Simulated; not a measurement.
# Run report: TiFe, single-point calculation

System: TiFe (Pm-3m, 2 atoms in the cell).
Method: DFT, PBE, PAW with the program's default frozen-core files, scalar-relativistic.

The structure derives from an entry of the Crystallography Open Database. It belongs to a series of runs on one base structure; here: spiral at 0.167 of the way from GAMMA to M, PAW files.

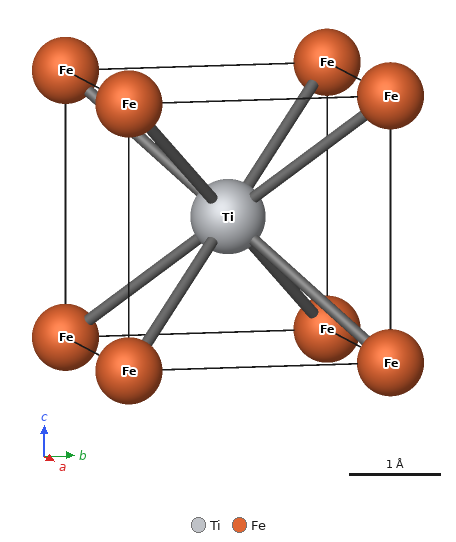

**Figure 1.** The structure (ball-and-stick view of the cell of the calculation, seen slightly off an axis).

**Input**
```yaml
crystal:
  lattice:
    - [2.976, 0.0, 0.0]
    - [0.0, 2.976, 0.0]
    - [0.0, 0.0, 2.976]
  atoms:
    - { symbol: Ti, position: [0.5, 0.5, 0.5] }
    - { symbol: Fe, position: [0.0, 0.0, 0.0], spin: 3.0, spin_axis: [1.0, 0.0, 0.0] }
magnetization:
  noncollinear: true
  spin_spiral: { q: [0.0833333333, 0.0833333333, 0.0] }
kpoints:
  mp_grid: { grid: [12, 12, 12], shift: [0.5, 0.5, 0.0] }
scf:
  occupations: { method: fermi_dirac, width: 0.05 }
  lower_state_search: "off"
hamiltonian:
  xc: pbe
  pseudopotentials: { kind: paw }
output:
  eigenvalues: false
```

Command:
```bash
dft run input.yaml --threads 2 --pin off --max-ram 5120MiB --backend cpu --events-out ev --progress --plain --runs-dir out
```

**The program's output**
```
settings of this run that can trade accuracy for cost: output.eigenvalues: false. Do not mix this run's numbers with those of runs without the same settings; the input reference describes each key
Engine: dft, aarch64-unknown-linux-gnu
Pseudopotentials: kind: paw
Pseudopotential: Ti, paw, valence charge 12, recommended cutoff 420 eV (normal), Ti.paw
Pseudopotential: Fe, paw, valence charge 16, recommended cutoff 420 eV (normal), Fe.paw
Functional definition: PBE
  parameter kappa = 0.804
  parameter beta = 0.06672455060314922
  exchange = pbe_x(kappa = kappa, mu = beta*pi^2/3)
  correlation = pbe_c(beta = beta)
Crystal: 2 atoms, lattice volume = 26.357 Å³
Basis set: ecut = 420 eV, 485 PW (Γ)
Bands: 36, of which v1, the nominal top of the filled ones, is band 28 counted from 1 (27 counted from 0)
Symmetry: 4 space group operations
k-points: 294 of 1728
Spin spiral: q = (0.0833333333, 0.0833333333, 0) of the reciprocal vectors; moments are told in the frame that turns with it, a site's in that at the site
Non-local potential: Ti, projectors of the file, l = 0: 3, l = 1: 2, l = 2: 3, l = 3: 1
Non-local potential: Fe, projectors of the file, l = 0: 3, l = 1: 2, l = 2: 3, l = 3: 1
PAW form: soft (Blöchl's): semilocal exchange-correlation on the pseudo side does not see the compensation charge
PAW one-centre angular grid: Ti, 590 points (default); XC on 64 Gauss nodes
PAW one-centre angular grid: Fe, 590 points (default); XC on 64 Gauss nodes
Initial density: superposition of atomic densities (chi_scale 0.1, normalization cell)
Starting moments: Σ|m| = 3 μB on 1 of 2 sites
Initial wavefunctions: pseudopotential atomic-orbital guess
Functional: x = pbe(κ = 0.804, μ = 0.2195149727645171), c = pbe(β = 0.06672455060314922)
SCF iter   1: F=—  HF=-6980.916766 eV  |F-HF|=—  |Δ(HF+E_count)|=         —  Δρ=2.04e-1  dr2=4.81e0  dr2_m=2.51e0  ethr=3.10e-3  |M|=9.69e-1 ∫|m|=1.95e0 μB  |m|>n=0.0e0 m-floor=0.0e0 τ_xc=4.0e-3 mc-row=0.0e0  β_m=0.30  ⟨swp⟩=5.1  Hψ=34523  notcnv=0  defer=35
preconditioner: auto → none  [metal: Δε(μ)=0.001 eV  Ē_g=4.521 eV  σ=0.050 eV  W_gap=0.01  n_scr=6 (ndim 8)  ℏωp=25.1 eV  f_vac=0.000  D(μ)=1.90/eV (n_scr^D=18)]
SCF iter   2: F=—  HF=-6983.601520 eV  |F-HF|=—  |Δ(HF+E_count)|=    2.68e0  Δρ=4.65e-1  dr2=6.24e1  dr2_m=2.18e0  ethr=3.10e-3  |M|=6.35e-1 ∫|m|=2.16e0 μB  |m|>n=0.0e0 m-floor=0.0e0 τ_xc=2.3e-3 mc-row=0.0e0  β_m=0.30  ⟨swp⟩=3.9  Hψ=25264  notcnv=0  defer=400
SCF iter   3: F=—  HF=-6980.858278 eV  |F-HF|=—  |Δ(HF+E_count)|=    2.74e0  Δρ=1.30e-1  dr2=2.60e0  dr2_m=1.03e0  ethr=3.10e-3  |M|=6.30e-1 ∫|m|=1.82e0 μB  |m|>n=0.0e0 m-floor=0.0e0 τ_xc=3.1e-3 mc-row=0.0e0  β_m=0.30  ⟨swp⟩=3.7  Hψ=24853  notcnv=0  defer=169
SCF iter   4: F=—  HF=-6980.753214 eV  |F-HF|=—  |Δ(HF+E_count)|=   1.05e-1  Δρ=8.90e-2  dr2=3.45e-2  dr2_m=4.80e-1  ethr=3.10e-3  |M|=5.71e-1 ∫|m|=1.93e0 μB  |m|>n=0.0e0 m-floor=0.0e0 τ_xc=3.4e-3 mc-row=0.0e0  β_m=0.30  ⟨swp⟩=2.3  Hψ=15326  notcnv=0  defer=354
SCF iter   5: F=—  HF=-6980.824580 eV  |F-HF|=—  |Δ(HF+E_count)|=   7.14e-2  Δρ=6.94e-2  dr2=1.72e-1  dr2_m=2.92e-1  ethr=1.23e-4  |M|=5.02e-1 ∫|m|=1.93e0 μB  |m|>n=0.0e0 m-floor=0.0e0 τ_xc=4.5e-3 mc-row=0.0e0  β_m=0.30  ⟨swp⟩=3.2  Hψ=22236  notcnv=0  defer=341
SCF iter   6: F=—  HF=-6980.848929 eV  |F-HF|=—  |Δ(HF+E_count)|=   2.43e-2  Δρ=7.24e-2  dr2=1.22e-1  dr2_m=3.18e-1  ethr=1.23e-4  |M|=3.80e-1 ∫|m|=1.74e0 μB  |m|>n=0.0e0 m-floor=0.0e0 τ_xc=5.6e-3 mc-row=0.0e0  β_m=0.30  ⟨swp⟩=3.3  Hψ=22277  notcnv=0  defer=307
SCF iter   7: F=—  HF=-6980.872756 eV  |F-HF|=—  |Δ(HF+E_count)|=   2.38e-2  Δρ=6.13e-2  dr2=2.46e-3  dr2_m=2.27e-1  ethr=1.23e-4  |M|=3.19e-1 ∫|m|=1.68e0 μB  |m|>n=0.0e0 m-floor=0.0e0 τ_xc=6.3e-3 mc-row=0.0e0  β_m=0.30  ⟨swp⟩=2.3  Hψ=15261  notcnv=0  defer=253
SCF iter   8: F=—  HF=-6980.897407 eV  |F-HF|=—  |Δ(HF+E_count)|=   2.47e-2  Δρ=5.68e-2  dr2=5.74e-2  dr2_m=1.95e-1  ethr=8.80e-6  |M|=2.57e-1 ∫|m|=1.57e0 μB  |m|>n=0.0e0 m-floor=0.0e0 τ_xc=6.8e-3 mc-row=0.0e0  β_m=0.30  ⟨swp⟩=2.3  Hψ=19205  notcnv=0  defer=224
Mixer restart at iter 8: flushing history
spin-set hold released at iteration 8 (site moments contracting): the magnetisation degrees of freedom join the quasi-Newton model from the next iteration; the mixer history was flushed
SCF iter   9: F=—  HF=-6980.967753 eV  |F-HF|=—  |Δ(HF+E_count)|=   7.03e-2  Δρ=6.20e-2  dr2=1.10e0  dr2_m=1.25e-1  ethr=8.80e-6  |M|=2.28e-1 ∫|m|=1.56e0 μB  |m|>n=0.0e0 m-floor=0.0e0 τ_xc=6.9e-3 mc-row=0.0e0  β_m=0.24  ⟨swp⟩=3.7  Hψ=26269  notcnv=0  defer=221  recentre
SCF iter  10: F=—  HF=-6980.954808 eV  |F-HF|=—  |Δ(HF+E_count)|=   1.29e-2  Δρ=5.36e-2  dr2=7.79e-1  dr2_m=1.74e-1  ethr=8.80e-6  |M|=2.15e-1 ∫|m|=1.43e0 μB  |m|>n=0.0e0 m-floor=0.0e0 τ_xc=6.9e-3 mc-row=0.0e0  β_m=0.03  ⟨swp⟩=3.5  Hψ=28339  notcnv=0  defer=148
SCF iter  11: F=—  HF=-6980.922087 eV  |F-HF|=—  |Δ(HF+E_count)|=   3.27e-2  Δρ=4.63e-2  dr2=1.92e-3  dr2_m=1.30e-1  ethr=8.80e-6  |M|=1.90e-1 ∫|m|=1.43e0 μB  |m|>n=0.0e0 m-floor=0.0e0 τ_xc=6.9e-3 mc-row=0.0e0  β_m=0.04  ⟨swp⟩=3.0  Hψ=24272  notcnv=0  defer=158
SCF iter  12: F=—  HF=-6980.946305 eV  |F-HF|=—  |Δ(HF+E_count)|=   2.42e-2  Δρ=3.47e-2  dr2=6.68e-3  dr2_m=7.28e-2  ethr=6.86e-6  |M|=1.31e-1 ∫|m|=1.26e0 μB  |m|>n=0.0e0 m-floor=0.0e0 τ_xc=6.6e-3 mc-row=0.0e0  β_m=0.09  ⟨swp⟩=2.3  Hψ=19711  notcnv=0  defer=159
SCF iter  13: F=—  HF=-6980.977301 eV  |F-HF|=—  |Δ(HF+E_count)|=   3.10e-2  Δρ=2.01e-2  dr2=8.61e-3  dr2_m=2.45e-2  ethr=6.86e-6  |M|=7.78e-2 ∫|m|=8.72e-1 μB  |m|>n=0.0e0 m-floor=0.0e0 τ_xc=3.5e-3 mc-row=0.0e0  β_m=0.18  ⟨swp⟩=2.5  Hψ=22433  notcnv=0  defer=177
SCF iter  14: F=—  HF=-6980.998988 eV  |F-HF|=—  |Δ(HF+E_count)|=   2.17e-2  Δρ=6.03e-3  dr2=3.86e-3  dr2_m=2.21e-3  ethr=6.86e-6  |M|=1.99e-2 ∫|m|=3.57e-1 μB  |m|>n=0.0e0 m-floor=0.0e0 τ_xc=6.9e-4 mc-row=0.0e0  β_m=0.59  ⟨swp⟩=2.9  Hψ=23008  notcnv=0  defer=137
SCF iter  15: F=—  HF=-6981.003040 eV  |F-HF|=—  |Δ(HF+E_count)|=   4.05e-3  Δρ=4.33e-3  dr2=3.63e-3  dr2_m=4.20e-4  ethr=6.86e-6  |M|=8.42e-3 ∫|m|=1.43e-1 μB  |m|>n=0.0e0 m-floor=0.0e0 τ_xc=1.1e-4 mc-row=0.0e0  β_m=0.72  ⟨swp⟩=2.5  Hψ=20512  notcnv=0  defer=116
SCF iter  16: F=—  HF=-6981.004014 eV  |F-HF|=—  |Δ(HF+E_count)|=   9.74e-4  Δρ=3.48e-3  dr2=2.05e-3  dr2_m=1.11e-4  ethr=6.86e-6  |M|=4.12e-3 ∫|m|=7.12e-2 μB  |m|>n=0.0e0 m-floor=0.0e0 τ_xc=2.9e-5 mc-row=0.0e0  β_m=0.60  ⟨swp⟩=2.3  Hψ=20154  notcnv=0  defer=112
SCF iter  17: F=—  HF=-6981.003789 eV  |F-HF|=—  |Δ(HF+E_count)|=   2.25e-4  Δρ=5.74e-4  dr2=5.32e-5  dr2_m=1.14e-5  ethr=6.86e-6  |M|=8.43e-4 ∫|m|=2.11e-2 μB  |m|>n=0.0e0 m-floor=0.0e0 τ_xc=4.4e-6 mc-row=0.0e0  β_m=0.66  ⟨swp⟩=2.1  Hψ=15495  notcnv=0  defer=97
SCF iter  18: F=—  HF=-6981.003802 eV  |F-HF|=—  |Δ(HF+E_count)|=   1.28e-5  Δρ=1.52e-4  dr2=5.97e-6  dr2_m=8.01e-7  ethr=1.90e-7  |M|=3.55e-5 ∫|m|=1.23e-3 μB  |m|>n=0.0e0 m-floor=0.0e0 τ_xc=3.8e-7 mc-row=0.0e0  β_m=0.83  ⟨swp⟩=2.9  Hψ=20015  notcnv=0  defer=88
SCF iter  19: F=—  HF=-6981.003804 eV  |F-HF|=—  |Δ(HF+E_count)|=   1.26e-6  Δρ=3.58e-5  dr2=1.52e-7  dr2_m=8.44e-8  ethr=2.13e-8  |M|=3.35e-5 ∫|m|=1.15e-3 μB  |m|>n=0.0e0 m-floor=0.0e0 τ_xc=3.5e-8 mc-row=0.0e0  β_m=0.86  ⟨swp⟩=2.0  Hψ=13822  notcnv=0  defer=88
iter 20 did not close the SCF: its close was put off for a magnetic moment that had not settled (scf_convergence_deferred on its scf_iter line)
SCF iter  20: F=-6981.003804 eV  HF=-6981.003804 eV  |F-HF|=2.21e-8  |Δ(HF+E_count)|=   1.07e-7  Δρ=1.26e-5  dr2=2.87e-8  dr2_m=5.48e-9  ethr=3.57e-10  |M|=1.37e-5 ∫|m|=1.44e-4 μB  |m|>n=0.0e0 m-floor=0.0e0 τ_xc=2.9e-10 mc-row=0.0e0  β_m=0.84  ⟨swp⟩=3.0  Hψ=27363  notcnv=0
iter 21 did not close the SCF: its close was put off for a magnetic moment that had not settled (scf_convergence_deferred on its scf_iter line)
SCF iter  21: F=-6981.003804 eV  HF=-6981.003804 eV  |F-HF|=5.32e-9  |Δ(HF+E_count)|=   2.84e-9  Δρ=4.83e-6  dr2=6.09e-9  dr2_m=4.74e-10  ethr=1.03e-10  |M|=4.32e-6 ∫|m|=7.17e-5 μB  |m|>n=0.0e0 m-floor=0.0e0 τ_xc=2.1e-11 mc-row=0.0e0  β_m=0.85  ⟨swp⟩=1.4  Hψ=26081  notcnv=0
iter 22 did not close the SCF: its close was put off for a magnetic moment that had not settled (scf_convergence_deferred on its scf_iter line)
SCF iter  22: F=-6981.003804 eV  HF=-6981.003804 eV  |F-HF|=2.64e-11  |Δ(HF+E_count)|=  2.13e-10  Δρ=9.13e-7  dr2=4.32e-11  dr2_m=5.14e-11  ethr=2.18e-11  |M|=4.68e-7 ∫|m|=7.27e-6 μB  |m|>n=0.0e0 m-floor=0.0e0 τ_xc=6.7e-13 mc-row=0.0e0  β_m=0.93  ⟨swp⟩=1.7  Hψ=24331  notcnv=0
SCF iter  23: F=-6981.003804 eV  HF=-6981.003804 eV  |F-HF|=4.31e-10  |Δ(HF+E_count)|=  9.09e-11  Δρ=1.25e-6  dr2=4.57e-10  dr2_m=6.04e-12  ethr=1.00e-12  |M|=8.33e-7 ∫|m|=6.24e-6 μB  |m|>n=0.0e0 m-floor=0.0e0 τ_xc=2.5e-13 mc-row=0.0e0  ⟨swp⟩=1.8  Hψ=25886  notcnv=0
WARN: the starting moments were not kept: the SCF closed with an absolute magnetisation of 6.2e-6 μB, where they sum to 3 μB in size (1 site). That is at most 0.1 of that sum. Measured as dr2_m measures the in/out step, that magnetisation stands 2.5e-11 eV from none, at or under the dr2_threshold of 1.0e-7 eV: it is no larger than a step whose dr2_m would equal this threshold. The system may hold no moment; this SCF shows only that its start led to no more than that. To try another start: raise the starting moments (crystal.atoms[].spin, magnetization.per_species, magnetization.initial_magnetization, or on a non-collinear deck that types none of these the spinor_matrix: blocks that start its atoms; where the total moment is fixed, keep their sum and leave initial_magnetization as it is; typed ones take the place of any that the run laid by itself, positive ones on a crystal's lanthanoids without a Hubbard term where scf.initial_density.shell_occupations: [] is typed) or, if the notice of its spin-set hold's release reads "site moments contracting" or "site moments show no strong build", lengthen the hold (scf.mixing.spin_hold: { on: { confirm: 4 } }). Each may lead to a state that holds a moment. A second SCF, from the converged charge density, with the starting moments and any scf.initial_density.shell_occupations laid on it anew, would have followed, and was not run: the deck does not ask for one (magnetization.retry_lost_moments is false, the default). To let it run, set magnetization.retry_lost_moments: true and run the deck again, where that key's refused combinations let it; where memory then withholds it, that run's warning says so.
SCF 1 converged in 23 iterations: F = -6981.003804 eV  dr2 = 4.57e-10
  greatest PAW one-centre occupation: 1.000 electrons in one spin orbital (limit 2), on the Fe atom at site 1 (counted from 0), in its partial waves of l = 0
```

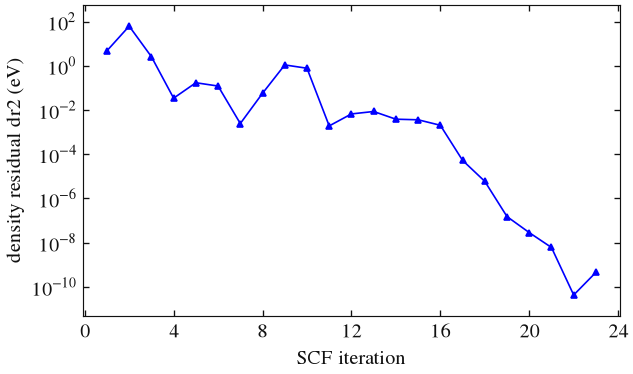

**Figure 2.** Convergence of the self-consistent field: density residual dr2 against the SCF iteration. The residual falls unevenly and jumps up by a factor of two or more 6 times on the way down.

```
SCF converged after 23 iterations
Magnetization: |M| = 0.0000 μB,  M = (+0.0000, -0.0000, +0.0000) μB
Absolute magnetization: 0.0000 μB (∫|m|, with the PAW one-centre terms)
  site 0: m = (-0.0000, +0.0000, +0.0000) μB, |m| = 0.0000 μB  (R = 1.06 Å)
  site 1: m = (+0.0000, -0.0000, +0.0000) μB, |m| = 0.0000 μB  (R = 1.06 Å)
Free energy (F): -6981.003804 eV
Harris-Foulkes:  -6981.003804 eV  (|F-HF|=4.31e-10)
Internal energy: -6981.000272 eV  (E = F + TS)
E sigma→0 (E₀):  -6981.002038 eV
Entropy (-TS):   -0.003531 eV (-1.766 meV/atom)
Fermi energy:    16.989458 eV
--- Per-component energies (eV) ---
  E_band       = -353.978520
  E_kinetic    = 628.367134
  E_local      = -2961.341851  (includes V_loc(G=0)·N_el)
  E_nonlocal   = 221.099342
  E_hartree    = 1250.887619
  E_xc         = -217.234457
  E_vxc        = -276.272033  (∫ρ·V_xc dr)
  E_paw        = -2412.068754  (= ΣΔE_a)
  E_vpaw       = -467.608144  (= ΣTr[D̂ρ^β])
  E_aug_tail   = 0.000892  (compensation charges beyond the density's cutoff)
  E_ewald      = -3490.710198
  E_smearing   = -0.003531  (= −TS)
  E_closure    = 0.000000  (closes the sum)
  Σ components = -6981.003804   (vs F -6981.003804, Δ=0.00e0)
settings of this run that can trade accuracy for cost: output.eigenvalues: false. Do not mix this run's numbers with those of runs without the same settings; the input reference describes each key
```

**Key numbers**

- outcome: converged
- space group (tolerance 0.01 Å): Pm-3m (221)
- electrons treated: 28
- free energy: −6981.0038 eV
- Fermi energy: 16.989 eV
- net moment of the cell: 0.00 μB
- integrated absolute moment: 0.00 μB
- hardware: 2 threads of Arm Neoverse V1, 24 GiB of memory available, shared host
- wall time: 1.9 min (CPU time 3.8 min)
- peak memory: 0.73 GiB

The program warns: some starting moments were not kept.
